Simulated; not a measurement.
# TaRu: candidate structures, part 2 of 3

Which of 2 starting structures gives the lowest energy for TaRu? Each is relaxed alike.

DFT r2SCAN, scalar-relativistic, plane waves, PAW. Earlier steps stand in the parts before.

### 4 The relaxation (candidate A)

The input, input.yaml:

```yaml
crystal:
  lattice:
    - [3.154578648, 0.0, 0.0]
    - [0.0, 3.154578648, 0.0]
    - [0.0, 0.0, 3.154578648]
  atoms:
    - { symbol: Ta, position: [0.5, 0.5, 0.5] }
    - { symbol: Ru, position: [0.0, 0.0, 0.0] }
basis:
  ecutwfc: 500
kpoints:
  mp_grid: { grid: [18, 18, 18] }
hamiltonian:
  xc: r2scan
scf:
  occupations: { method: gaussian, width: 0.1 }
output:
  forces: true
  stress: true
  eigenvalues: true
relax:
  adjacent_minimum: "off"
  f_tol: 0.01
  max_steps: 80
  cell: { stress_tol: 0.05 }
```

Launch:

```console
> dft run input.yaml --threads 1 --pin off --max-ram 3072MiB --backend cpu --events-out ev --progress --plain --runs-dir out
```

What it wrote:

```text
Warning: RAYON_NUM_THREADS=1 ignored (pool sized by the plan → 1); use --threads N
Engine: dft, aarch64-unknown-linux-gnu
Pseudopotentials: kind: paw
Pseudopotential: Ta, paw, valence charge 13, recommended cutoff 500 eV (meta_gga), Ta.paw
Pseudopotential: Ru, paw, valence charge 16, recommended cutoff 500 eV (meta_gga), Ru.paw
Functional definition: r2SCAN
  parameter k0 = 0.174
  parameter k1 = 0.065
  parameter a1 = 4.9479
  exchange = r2scan_x(k0 = k0, k1 = k1, a1 = a1)
  correlation = r2scan_c
Crystal: 2 atoms, lattice volume = 31.392 Å³
Basis set: ecut = 500 eV, 799 PW (Γ), exchange–correlation on 96×96×96 points (64 copies of the dense FFT grid, shifted against one another)
Bands: 19, of which v1, the nominal top of the filled ones, is band 15 counted from 1 (14 counted from 0)
Symmetry: 48 space group operations
Space group: Pm-3m (ITA 221), of the structure as read, at distance tolerance 3.2e-5 Å
k-points: 220 of 5832
Non-local potential: Ta, projectors of the file, l = 0: 3, l = 1: 2, l = 2: 2, l = 3: 1
Non-local potential: Ru, projectors of the file, l = 0: 3, l = 1: 2, l = 2: 2, l = 3: 1
PAW form: soft (Blöchl's): semilocal exchange-correlation on the pseudo side does not see the compensation charge
PAW frozen core: Ta, regenerated for the run's functional (the file was generated under x = pbe(κ = 0.804, μ = 0.2195149727645171), c = pbe(β = 0.06672455060314922))
PAW frozen core: Ru, regenerated for the run's functional (the file was generated under x = pbe(κ = 0.804, μ = 0.2195149727645171), c = pbe(β = 0.06672455060314922))
PAW one-centre angular grid: Ta, 590 points (default); XC on 160 Gauss nodes
PAW one-centre angular grid: Ru, 590 points (default); XC on 160 Gauss nodes
Initial density: superposition of atomic densities (neutral atoms: chi_scale 0, normalization atom), corrected by the library's trained network
Initial wavefunctions: pseudopotential atomic-orbital guess
Functional: x = r2scan, c = r2scan; τ floored in thin density (d = 2e-4 eV/Å³)
SCF iter   1: F=—  HF=-15835.640432 eV  |F-HF|=—  |Δ(HF+E_count)|=         —  Δρ=1.04e-2  dr2=1.42e-2  dr2_τ=3.29e-2  ethr=1.77e-3  ⟨swp⟩=5.2  Hψ=18770  notcnv=0
preconditioner: auto → none  [metal: Δε(μ)=0.004 eV  Ē_g=5.918 eV  σ=0.100 eV  W_gap=0.02  n_scr=6 (ndim 8)  ℏωp=23.9 eV  f_vac=0.000  D(μ)=3.23/eV (n_scr^D=32)  sad-step TF]
SCF iter   2: F=—  HF=-15835.660866 eV  |F-HF|=—  |Δ(HF+E_count)|=   2.04e-2  Δρ=6.16e-3  dr2=1.31e-2  dr2_τ=1.22e-3  ethr=4.89e-5  ⟨swp⟩=2.1  Hψ=8829  notcnv=0
SCF iter   3: F=—  HF=-15835.663472 eV  |F-HF|=—  |Δ(HF+E_count)|=   2.61e-3  Δρ=8.61e-3  dr2=3.03e-2  dr2_τ=2.96e-3  ethr=4.51e-5  ⟨swp⟩=2.0  Hψ=5579  notcnv=0  recentre
SCF iter   4: F=—  HF=-15835.660449 eV  |F-HF|=—  |Δ(HF+E_count)|=   3.02e-3  Δρ=3.47e-3  dr2=1.06e-3  dr2_τ=1.27e-4  ethr=4.51e-5  ⟨swp⟩=2.0  Hψ=4840  notcnv=0
SCF iter   5: F=—  HF=-15835.661009 eV  |F-HF|=—  |Δ(HF+E_count)|=   5.60e-4  Δρ=3.39e-4  dr2=4.16e-5  dr2_τ=3.29e-6  ethr=3.66e-6  ⟨swp⟩=2.8  Hψ=7441  notcnv=0
SCF iter   6: F=—  HF=-15835.661016 eV  |F-HF|=—  |Δ(HF+E_count)|=   6.89e-6  Δρ=1.60e-4  dr2=1.25e-5  dr2_τ=6.39e-7  ethr=1.43e-7  ⟨swp⟩=1.0  Hψ=4150  notcnv=0
SCF iter   7: F=-15835.661016 eV  HF=-15835.661016 eV  |F-HF|=3.20e-8  |Δ(HF+E_count)|=   4.04e-7  Δρ=1.68e-5  dr2=6.81e-8  dr2_τ=1.45e-8  ethr=3.45e-10  ⟨swp⟩=5.1  Hψ=18295  notcnv=0
SCF 1 converged in 7 iterations: F = -15835.661016 eV  dr2 = 6.81e-8
relax step   1: F+E_penalty+E_count = -15835.66101558 eV  Δ(F+E_penalty+E_count) = +0.000e0 eV  max|allowed force component| = 1.479e-29 eV/Å  Δτ_max = 0.0000 Å  P = -0.060 GPa  Ω = 31.392 Å³  (7 SCF iters, dr2 threshold 1.00e-7 eV, accepted)
Crystal: 2 atoms, lattice volume = 31.370 Å³
Initial density: handed on by an earlier stage of this run
Initial wavefunctions: those handed on with the density
iter 1 solved again at ethr=1.59e-7 eV; its pass at ethr=3.10e-3 eV (dr2=4.62e-5 eV) is discarded
SCF iter   1: F=—  HF=-15835.661002 eV  |F-HF|=—  |Δ(HF+E_count)|=         —  Δρ=2.81e-4  dr2=4.62e-5  dr2_τ=1.75e-5  ethr=1.59e-7  ⟨swp⟩=1.7  Hψ=18388  notcnv=0
preconditioner: auto → none  [metal: Δε(μ)=0.003 eV  Ē_g=5.918 eV  σ=0.100 eV  W_gap=0.02  n_scr=6 (ndim 8)  ℏωp=23.9 eV  f_vac=0.000  D(μ)=3.20/eV (n_scr^D=32)]
SCF iter   2: F=—  HF=-15835.661078 eV  |F-HF|=—  |Δ(HF+E_count)|=   7.60e-5  Δρ=9.78e-4  dr2=5.25e-4  dr2_τ=4.18e-5  ethr=1.59e-7  ⟨swp⟩=2.0  Hψ=7011  notcnv=0  recentre
SCF iter   3: F=—  HF=-15835.661022 eV  |F-HF|=—  |Δ(HF+E_count)|=   5.65e-5  Δρ=4.07e-5  dr2=5.27e-7  dr2_τ=5.32e-8  ethr=1.59e-7  ⟨swp⟩=2.0  Hψ=5699  notcnv=0
SCF iter   4: F=—  HF=-15835.661022 eV  |F-HF|=—  |Δ(HF+E_count)|=   7.35e-7  Δρ=3.52e-5  dr2=7.08e-7  dr2_τ=5.28e-8  ethr=1.82e-9  ⟨swp⟩=2.1  Hψ=7125  notcnv=0
SCF iter   5: F=—  HF=-15835.661022 eV  |F-HF|=—  |Δ(HF+E_count)|=   6.23e-8  Δρ=6.71e-6  dr2=2.31e-8  dr2_τ=7.90e-10  ethr=1.82e-9  ⟨swp⟩=1.1  Hψ=4195  notcnv=0
SCF iter   6: F=-15835.661022 eV  HF=-15835.661022 eV  |F-HF|=1.59e-9  |Δ(HF+E_count)|=   1.69e-9  Δρ=1.81e-6  dr2=1.85e-9  dr2_τ=1.45e-10  ethr=3.13e-11  ⟨swp⟩=4.0  Hψ=12943  notcnv=0
SCF 2 converged in 6 iterations: F = -15835.661022 eV  dr2 = 1.85e-9
relax step   2: F+E_penalty+E_count = -15835.66102218 eV  Δ(F+E_penalty+E_count) = -6.597e-6 eV  max|allowed force component| = 2.892e-30 eV/Å  Δτ_max = 0.0000 Å  P = +0.133 GPa  Ω = 31.370 Å³  energy of the carried Pulay correction = +1.169e-5 eV  (6 SCF iters, dr2 threshold 9.09e-9 eV, rejected (line search))
Crystal: 2 atoms, lattice volume = 31.385 Å³
iter 1 solved again at ethr=6.89e-8 eV; its pass at ethr=3.10e-3 eV (dr2=2.00e-5 eV) is discarded
SCF iter   1: F=—  HF=-15835.661009 eV  |F-HF|=—  |Δ(HF+E_count)|=         —  Δρ=1.86e-4  dr2=2.01e-5  dr2_τ=8.32e-6  ethr=6.89e-8  ⟨swp⟩=2.0  Hψ=18452  notcnv=0
preconditioner: auto → none  [metal: Δε(μ)=0.001 eV  Ē_g=5.915 eV  σ=0.100 eV  W_gap=0.01  n_scr=6 (ndim 8)  ℏωp=23.9 eV  f_vac=0.000  D(μ)=3.20/eV (n_scr^D=32)]
SCF iter   2: F=—  HF=-15835.661044 eV  |F-HF|=—  |Δ(HF+E_count)|=   3.41e-5  Δρ=6.46e-4  dr2=2.30e-4  dr2_τ=1.83e-5  ethr=6.89e-8  ⟨swp⟩=2.0  Hψ=7033  notcnv=0  recentre
SCF iter   3: F=—  HF=-15835.661018 eV  |F-HF|=—  |Δ(HF+E_count)|=   2.52e-5  Δρ=2.79e-5  dr2=2.47e-7  dr2_τ=2.51e-8  ethr=6.89e-8  ⟨swp⟩=2.0  Hψ=5698  notcnv=0
SCF iter   4: F=—  HF=-15835.661021 eV  |F-HF|=—  |Δ(HF+E_count)|=   2.27e-6  Δρ=2.82e-5  dr2=4.45e-7  dr2_τ=3.19e-8  ethr=8.51e-10  ⟨swp⟩=2.0  Hψ=7202  notcnv=0
SCF iter   5: F=—  HF=-15835.661021 eV  |F-HF|=—  |Δ(HF+E_count)|=   3.87e-8  Δρ=5.60e-6  dr2=1.59e-8  dr2_τ=5.84e-10  ethr=8.51e-10  ⟨swp⟩=1.2  Hψ=4224  notcnv=0
SCF iter   6: F=—  HF=-15835.661021 eV  |F-HF|=—  |Δ(HF+E_count)|=  8.88e-10  Δρ=1.35e-6  dr2=9.89e-10  dr2_τ=7.42e-11  ethr=5.50e-11  ⟨swp⟩=1.0  Hψ=4184  notcnv=0
SCF iter   7: F=—  HF=-15835.661021 eV  |F-HF|=—  |Δ(HF+E_count)|=  4.73e-11  Δρ=4.81e-7  dr2=9.67e-11  dr2_τ=4.99e-12  ethr=3.41e-12  ⟨swp⟩=1.6  Hψ=4785  notcnv=0
SCF iter   8: F=-15835.661021 eV  HF=-15835.661021 eV  |F-HF|=3.64e-12  |Δ(HF+E_count)|=  7.28e-12  Δρ=3.86e-8  dr2=4.64e-13  dr2_τ=4.44e-14  ethr=1.00e-12  ⟨swp⟩=6.0  Hψ=18893  notcnv=0
SCF 3 converged in 8 iterations: F = -15835.661021 eV  dr2 = 4.64e-13
relax step   3: F+E_penalty+E_count = -15835.66102058 eV  Δ(F+E_penalty+E_count) = -5.004e-6 eV  max|allowed force component| = 7.100e-30 eV/Å  Δτ_max = 0.0000 Å  P = +0.000 GPa  Ω = 31.385 Å³  energy of the carried Pulay correction = +3.654e-6 eV  (8 SCF iters, accepted)
Initial wavefunctions: pseudopotential atomic-orbital guess (no wavefunctions were taken with the density)
iter 1 solved again at ethr=5.18e-8 eV; its pass at ethr=3.10e-3 eV (dr2=1.50e-5 eV) is discarded
SCF iter   1: F=—  HF=-15835.661016 eV  |F-HF|=—  |Δ(HF+E_count)|=         —  Δρ=1.40e-6  dr2=3.28e-10  dr2_τ=3.43e-10  ethr=5.18e-8  ⟨swp⟩=3.3  Hψ=30663  notcnv=0
eigensolver tolerance schedule: the retry pair's looser diagonalisation over-reported the residual by 45847.10 of it (diagonalisation noise at 3.28 of the residual, at the tolerance the schedule requests for it); recorded, not acted on — ethr = c·dr2/N_el stays at c = 1.0e-1
preconditioner: auto → none  [metal: Δε(μ)=0.002 eV  Ē_g=5.914 eV  σ=0.100 eV  W_gap=0.01  n_scr=6 (ndim 8)  ℏωp=23.9 eV  f_vac=0.000  D(μ)=3.20/eV (n_scr^D=32)]
SCF iter   2: F=—  HF=-15835.661016 eV  |F-HF|=—  |Δ(HF+E_count)|=   2.37e-8  Δρ=2.89e-6  dr2=4.46e-9  dr2_τ=4.08e-10  ethr=1.13e-12  ⟨swp⟩=3.9  Hψ=11459  notcnv=0
SCF iter   3: F=—  HF=-15835.661016 eV  |F-HF|=—  |Δ(HF+E_count)|=  4.57e-10  Δρ=4.47e-7  dr2=2.83e-11  dr2_τ=2.92e-11  ethr=1.13e-12  ⟨swp⟩=2.1  Hψ=5799  notcnv=0
SCF iter   4: F=-15835.661016 eV  HF=-15835.661016 eV  |F-HF|=3.64e-12  |Δ(HF+E_count)|=  5.46e-12  Δρ=2.74e-7  dr2=1.48e-11  dr2_τ=1.44e-12  ethr=1.00e-12  ⟨swp⟩=5.8  Hψ=17848  notcnv=0
SCF 4 converged in 4 iterations: F = -15835.661016 eV  dr2 = 1.48e-11
relax step   4: F+E_penalty+E_count = -15835.66101630 eV  Δ(F+E_penalty+E_count) = +4.279e-6 eV  max|allowed force component| = 1.210e-29 eV/Å  Δτ_max = 0.0000 Å  P = +0.000 GPa  Ω = 31.385 Å³  stress off target by 2.42e-4 GPa  SCF on the basis re-selected at this cell (its energy is not comparable with the rows above)  (4 SCF iters)
basis re-selected at this cell: Δ(F+E_penalty+E_count) = +4.279e-6 eV, ΔP = -0.000 GPa vs the last step (what re-selecting the basis moved, of the pressure what is left beyond the Pulay correction that the steps carried, after the strain that the cell walked since its last selection, with what the two solves' SCF thresholds leave and, on support functions, any second-order correction that the steps lacked; it is no measure of the basis error at this ecutwfc). This SCF's stress stands 2.42e-4 GPa from its target on what of the cell is left free (relax.cell.stress_tol is 5.00e-2 GPa) and its largest allowed force component is 1.21e-29 eV/Å (relax.f_tol is 1.00e-2 eV/Å): within both
SCF converged after 4 iterations
Free energy (F): -15835.661016 eV
Harris-Foulkes:  -15835.661016 eV  (|F-HF|=3.64e-12)
Internal energy: -15835.645006 eV  (E = F + TS)
E sigma→0 (E₀):  -15835.653011 eV
Entropy (-TS):   -0.016010 eV (-8.005 meV/atom)
Fermi energy:    21.868121 eV
--- Per-component energies (eV) ---
  E_band       = -195.963526
  E_kinetic    = 881.697829
  E_local      = -1911.153714  (includes V_loc(G=0)·N_el)
  E_nonlocal   = 357.499882
  E_hartree    = 642.300979
  E_xc         = -389.099742
  E_vxc        = -489.596297  (∫ρ·V_xc dr)
  E_paw        = -11901.995500  (= ΣΔE_a)
  E_vpaw       = -349.061206  (= ΣTr[D̂ρ^β])
  E_aug_tail   = 0.000145  (compensation charges beyond the density's cutoff)
  E_vtau       = 30.047763  (kinetic-family band-sum trace: ∫τ·v_τ [+ j·A + Jᵃ·Aᵃ] dr)
  E_ewald      = -3513.827649
  E_core_change = -1.067236  (= ΣΔE_core)
  E_smearing   = -0.016010  (= −TS)
  E_closure    = 0.000000  (closes the sum)
  Σ components = -15835.661016   (vs F -15835.661016, Δ=0.00e0)
--- Forces (eV/Å), atoms counted from 1 ---
  atom   1  Ta     0.00000000     0.00000000    -0.00000000
  atom   2  Ru     0.00000000    -0.00000000    -0.00000000
  max |Σ_I F_I| component: 3.47e-29 eV/Å
--- Stress (GPa, compression-positive) ---
        0.000242       0.000000      -0.000000
        0.000000       0.000242      -0.000000
        0.000000      -0.000000       0.000242
  P = ⅓ Tr σ = 0.0002 GPa (0.002 kbar)
--- Band table (eV; the first three rows and the last of 220) ---
  k-point 0: bands = ["-53.6570", "-48.7391", "-22.8540", "-22.8540", "-22.8540", "-14.4189", "-14.4189", "-14.4189", "12.3905", "15.4591", "15.4591", "19.2043", "19.2043", "19.2043", "22.9314", "22.9314", "26.1146", "26.1146", "26.1146"]
  k-point 1: bands = ["-53.6566", "-48.7388", "-22.8573", "-22.8533", "-22.8533", "-14.4306", "-14.4190", "-14.4190", "12.4642", "15.4961", "15.5156", "19.1963", "19.1963", "19.2278", "22.8432", "22.9619", "25.8475", "25.8475", "26.0642"]
  k-point 2: bands = ["-53.6556", "-48.7379", "-22.8671", "-22.8514", "-22.8514", "-14.4643", "-14.4191", "-14.4191", "12.6817", "15.6066", "15.6790", "19.1750", "19.1750", "19.2969", "22.5883", "23.0479", "25.2275", "25.2275", "25.9182"]
  k-point 219: bands = ["-53.6281", "-48.6966", "-22.9455", "-22.9455", "-22.9455", "-14.7271", "-14.7271", "-14.7271", "17.6501", "17.6501", "17.6501", "18.6252", "18.6252", "18.6252", "21.5778", "21.5778", "26.4042", "26.4042", "29.4526"]
--- Relaxed structure (3 steps of the walk, 2 accepted, 1 SCFs on fresh bases) ---
  F+E_penalty+E_count = -15835.66101630 eV   max|allowed force component| = 1.210e-29 eV/Å   (the final SCF, on the basis selected at the relaxed cell)
  cell:  # Å, volume = 31.3853 Å³
    - [3.15434253611614, 1.6049416203226965e-35, 0.0]
    - [1.6049416203226965e-35, 3.15434253611614, 0.0]
    - [0.0, 0.0, 3.15434253611614]
  atoms:
    - { symbol: Ta, position: [0.49999999999999994, 0.49999999999999994, 0.49999999999999994] }
    - { symbol: Ru, position: [1.1567994201569442e-48, 5.829184578134602e-49, 5.783997100784721e-49] }
```

It took 62 s on 1 thread of Arm Neoverse V1, shared host; peak memory 0.5 GiB.

The steps of the relaxation:

```csv
step,E - E(step 1) (eV/cell),largest force component (eV/Å),pressure (GPa),volume (Å³)
1,0.0000,0.0000,-0.06,31.39
2,0.0000,0.0000,0.13,31.37
3,0.0000,0.0000,0.00,31.39
4,0.0000,0.0000,0.00,31.39
```

Step 1 is the start. Step 4 repeats the geometry before it on a plane-wave basis chosen anew for that cell, so its energy need not be comparable with the rows above. Step 2 was tried and not accepted.

|  | before | after | change |
| --- | --- | --- | --- |
| a (Å) | 3.155 | 3.154 | 0.0 % |
| b (Å) | 3.155 | 3.154 | 0.0 % |
| c (Å) | 3.155 | 3.154 | 0.0 % |
| volume (Å³/atom) | 15.70 | 15.69 | 0.0 % |
| shortest distance (Å) | 2.732 | 2.732 | 0.0 % |
| space group (0.01 Å) | Pm-3m | Pm-3m | same |

The run keeps the 48 symmetry operations of the start, so it could not have lowered the symmetry.

### 5 The same system, input altered

The input, input.yaml:

```yaml
crystal:
  lattice:
    - [3.1543425361, 0.0, 0.0]
    - [0.0, 3.1543425361, 0.0]
    - [0.0, 0.0, 3.1543425361]
  atoms:
    - { symbol: Ta, position: [0.5, 0.5, 0.5] }
    - { symbol: Ru, position: [0.0, 0.0, 0.0] }
basis:
  ecutwfc: 500
kpoints:
  mp_grid: { grid: [18, 18, 18] }
  KSPACING: 0.3
hamiltonian:
  xc: r2scan
scf:
  occupations: { method: gaussian, width: 0.1 }
  max_iter: 75
output:
  forces: true
  eigenvalues: true
  stress: true
```

Launch:

```console
> dft run input.yaml --threads 1 --pin off --max-ram 3072MiB --backend cpu --events-out ev --progress --plain --runs-dir out
```

What it wrote:

```text
Error: YAML parse error: error: line 13 column 3: unknown field `KSPACING`, expected one of mp_grid, list, band_path, initial_grid, further_shifts
  --> <input>:13:3
   |
11 | kpoints:
12 |   mp_grid: { grid: [18, 18, 18] }
13 |   KSPACING: 0.3
   |   ^ unknown field `KSPACING`, expected one of mp_grid, list, band_path, initial_grid, further_shifts
14 | hamiltonian:
15 |   xc: r2scan
   |
```

It took 0.02 s on 1 thread of Arm Neoverse V1, shared host; peak memory 0.021 GiB.

### 6 What went wrong

The program refused the input before any cycle. Its message: «line 13 column 3: unknown field `KSPACING`, expected one of mp_grid, list, band_path, initial_grid, further_shifts»

In the input, kpoints.KSPACING is 0.3. The input holds a keyword that this program doesn't have at that place; such names come from other codes or other sections.

What to do: delete kpoints.KSPACING.

### 7 Candidate B: structure reported for this formula (P4/mmm, No. 123)

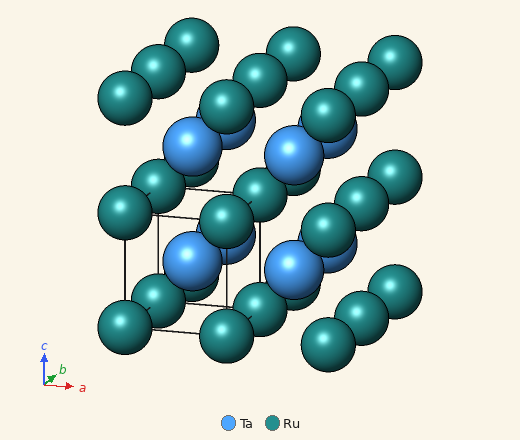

The start of candidate B, seen slightly off an axis (tantalum blue, ruthenium teal); 2×2×2 cells, with atoms on the faces drawn twice.

```
CELL_PARAMETERS angstrom
3.05300 0.00000 0.00000
0.00000 3.05300 0.00000
0.00000 0.00000 3.38900
ATOMIC_POSITIONS crystal
Ta 0.50000 0.50000 0.50000
Ru 0.00000 0.00000 0.00000
```

### 8 A first look at the start (candidate B)

The input, input.yaml:

```yaml
crystal:
  lattice:
    - [3.053, 0.0, 0.0]
    - [0.0, 3.053, 0.0]
    - [0.0, 0.0, 3.389]
  atoms:
    - { symbol: Ta, position: [0.5, 0.5, 0.5] }
    - { symbol: Ru, position: [0.0, 0.0, 0.0] }
basis:
  ecutwfc: 500
kpoints:
  mp_grid: { grid: [6, 6, 6] }
hamiltonian:
  xc: r2scan
scf:
  occupations: { method: gaussian, width: 0.1 }
  lower_state_search: "off"
output:
  forces: true
  stress: true
  eigenvalues: true
```

Launch:

```console
> dft run input.yaml --threads 1 --pin off --max-ram 3072MiB --backend cpu --events-out ev --progress --plain --runs-dir out
```

What it wrote, cut to the lines that bear on the results:

```text
[...]
SCF converged after 7 iterations
Free energy (F): -15835.739029 eV
[...]
E sigma→0 (E₀):  -15835.734573 eV
Entropy (-TS):   -0.008911 eV (-4.455 meV/atom)
Fermi energy:    21.449640 eV
[...]
--- Forces (eV/Å), atoms counted from 1 ---
  atom   1  Ta     0.00000000    -0.00000000     0.00000000
  atom   2  Ru    -0.00000000     0.00000000     0.00000000
[...]
--- Stress (GPa, compression-positive) ---
       -1.405799       0.000000       0.000000
        0.000000      -1.405799       0.000000
        0.000000       0.000000      -1.829520
  P = ⅓ Tr σ = -1.5470 GPa (-15.470 kbar)
--- Band table (eV; the first three rows and the last of 40) ---
  k-point 0: bands = ["-53.8404", "-48.9315", "-23.0564", "-23.0041", "-23.0041", "-14.6808", "-14.5528", "-14.5528", "12.2572", "15.2507", "15.4859", "18.8356", "18.8356", "19.7023", "21.9146", "23.3227", "25.9145", "25.9599", "25.9599"]
[...]
```

It took 4.4 s on 1 thread of Arm Neoverse V1, shared host; peak memory 0.36 GiB.

The probe gives pressure -1.5 GPa, largest force 0.00 eV/Å, gap on this mesh none (metal). By this gap the next run takes a mesh of 18×18×16.

[end of part 2 of 3]
